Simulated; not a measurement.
# ZnCdS₂: Seebeck coefficient against doping

ZnCdS₂ (space group P3m1, No. 156), a = 3.886 Å and c = 6.457 Å. Bands from the unnamed code (LDA, 18 × 18 × 10 k-points) were interpolated to a fine mesh. The Boltzmann equation is solved for rigid bands with a constant relaxation time τ.

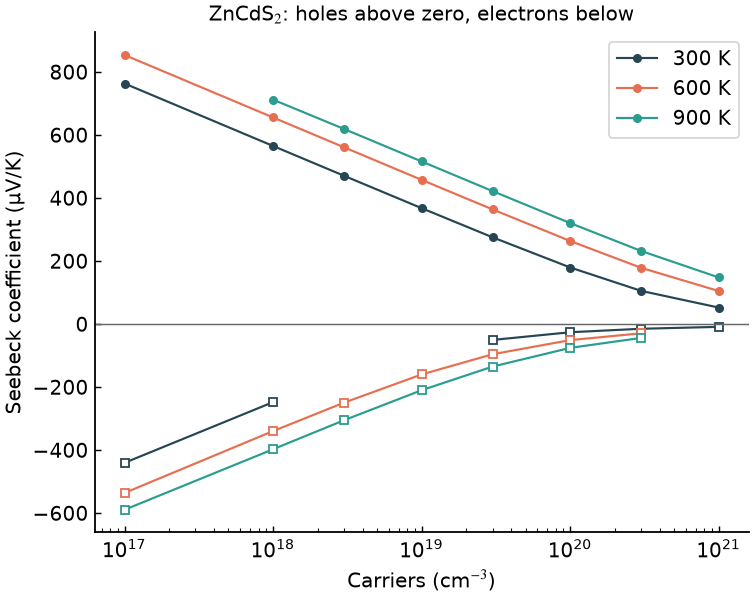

At 300 K and 10²⁰ carriers per cm³, S is 180 µV/K for holes and −26 µV/K for electrons. The density-of-states masses at 300 K, all valleys counted, are 1.7 m_e for holes and 0.14 m_e for electrons; the heavier side has the larger |S|. Heating from 300 to 900 K raises |S| at every doping shown. Points that the mesh of k-points doesn't resolve are missing. Hot, lightly doped points are missing where electrons and holes conduct together: their S depends on the gap, and LDA tends to make it too small. Spin–orbit coupling is left out; it would split the bands at the edges, which can change the curves for holes most. The structure is taken as given: this run doesn't tell whether it is the form that the compound takes at room conditions.

Values given without a source come from calculations.

Measured cost of this study's runs, whether or not they are used above (unnamed code, LDA, ZnCdS2, 4 atoms, cutoff 420 eV), all on 2 threads of Intel Xeon 6975P-C (Granite Rapids), shared host:

| run | k-mesh | dense mesh | runs | wall time |
| --- | --- | --- | --- | --- |
| SCF | 6×6×4 | – | 1 | 2.5 s |
| cell relaxation | 9×9×4 | – | 3 | 9.1 to 22 s each |
| SCF | 9×9×4 | – | 1 | 13 s |
| SCF, dense-mesh levels and bands, from a saved state | 9×9×4 | 18×18×10 | 1 | 27 s |
| SCF and states at listed k-points, from a saved state | 9×9×4 | – | 1 | 11 s |
